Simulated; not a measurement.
# Cl_i in SrCl₂ by PBEsol and r²SCAN

A Cl interstitial, placed in a void with 8 neighbours (Cl_i) in SrCl₂ (Fm3̄m), in a supercell of 54 atoms, run with PBEsol and with r²SCAN, both on PBEsol geometries, the first with 2 × 2 × 2 k-points, the second with 1 × 1 × 1 k-points. Chemical potentials are those of the pure elements in each functional. For Cl this is the Cl-rich limit, where the defect costs the least; other conditions shift all charge states alike. Each panel has its own valence edge at zero. The table lists the levels that lie inside the gap in both.

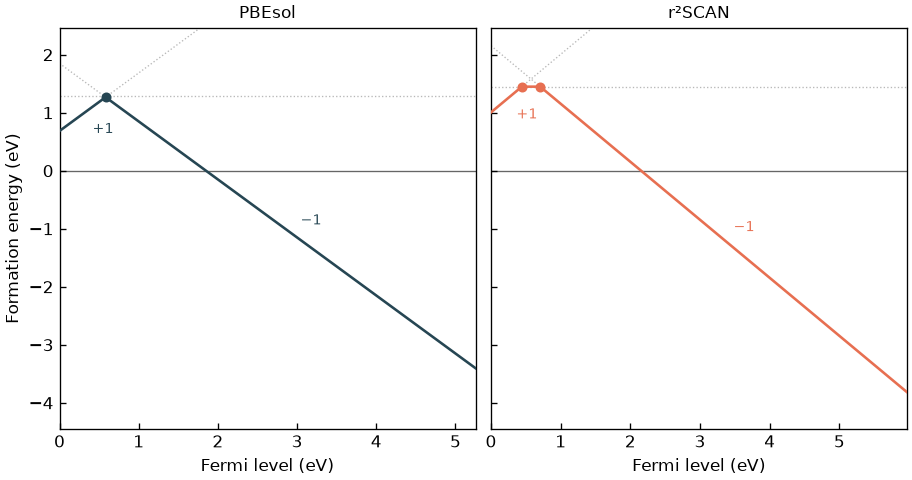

| level above the valence edge (eV) | PBEsol | r²SCAN |
| --- | --- | --- |
| ε(+1/0) | 0.61 | 0.44 |
| ε(+1/−1) | 0.58 | 0.57 |
| ε(0/−1) | 0.56 | 0.71 |
| gap | 5.25 | 5.97 |

The gap opens from 5.25 eV in PBEsol to 5.97 eV in r²SCAN. Through the gap the lowest state goes +1 → −1 in PBEsol and +1 → 0 → −1 in r²SCAN. Of the levels inside both gaps, counted from each one's valence edge, ε(+1/0) moves the most, down by 0.16 eV. The k-points differ too, so differences of a tenth of an eV needn't come from the functional. Charge states from +1 to −1 were run. Only this site was run; in some charge states another one may be lower. Where a line runs below zero the crystal would take up the defect until the Fermi level has moved. Dotted lines continue the other charge states.

Values given without a source come from calculations.

Measured cost of this study's runs, whether or not they are used above, all on 4 threads of Arm Neoverse V1, shared host:

| run | level | formula | atoms | charge | k-mesh | cutoff | runs | wall time |
| --- | --- | --- | --- | --- | --- | --- | --- | --- |
| relaxation of atoms | PBEsol | Sr18Cl37 | 55 | -1 to +1 | 1×1×1 | 420 eV | 2 | 67 s to 9 min each |
| relaxation of atoms | PBEsol, spin-polarised | Sr18Cl37 | 55 | 0 to +1 | 1×1×1 | 420 eV | 2 | 5.6 to 9 min each |
| relaxation of atoms | PBEsol | SrCl2 | 27 | 0 | 2×1×1 | 420 eV | 1 | 7.2 s |
| SCF and bands | PBEsol | SrCl2 | 3 | 0 | 7×7×7 | 420 eV | 2 | 1.4 s each |
| SCF, from a saved state | PBEsol | Sr18Cl37 | 55 | -1 to +1 | 2×2×2 | 420 eV | 2 | 1.9 to 2 min each |
| SCF, from a saved state | PBEsol, spin-polarised | Sr18Cl37 | 55 | 0 | 2×2×2 | 420 eV | 3 | 4.8 to 5.3 min each |
| SCF and fields at the nuclei, from a saved state | PBEsol, spin-polarised | Sr18Cl37 | 55 | 0 to +1 | 2×2×2 | 420 eV | 2 | 4.3 to 4.4 min each |
| SCF | PBEsol | SrCl2 | 27 | 0 | 4×2×2 | 420 eV | 1 | 16 s |
| place-levels (post-processing) | PBEsol | Sr18Cl37 | 55 | 0 | – | – | 1 | 0.49 s |
| SCF | r2SCAN | Sr18Cl37 | 55 | -1 to +1 | 1×1×1 | 500 eV | 2 | 58 to 59 s each |
| SCF and fields at the nuclei | r2SCAN, spin-polarised | Sr18Cl37 | 55 | 0 to +1 | 1×1×1 | 500 eV | 2 | 2.8 to 3.1 min each |
| SCF and bands | r2SCAN | SrCl2 | 3 | 0 | 2×3×3 | 500 eV | 1 | 6.2 s |
| place-levels (post-processing) | r2SCAN | Sr18Cl37 | 55 | 0 | – | – | 1 | 0.26 s |

Each time is that of one step. Some steps read the files of earlier runs, which need not all be listed here.
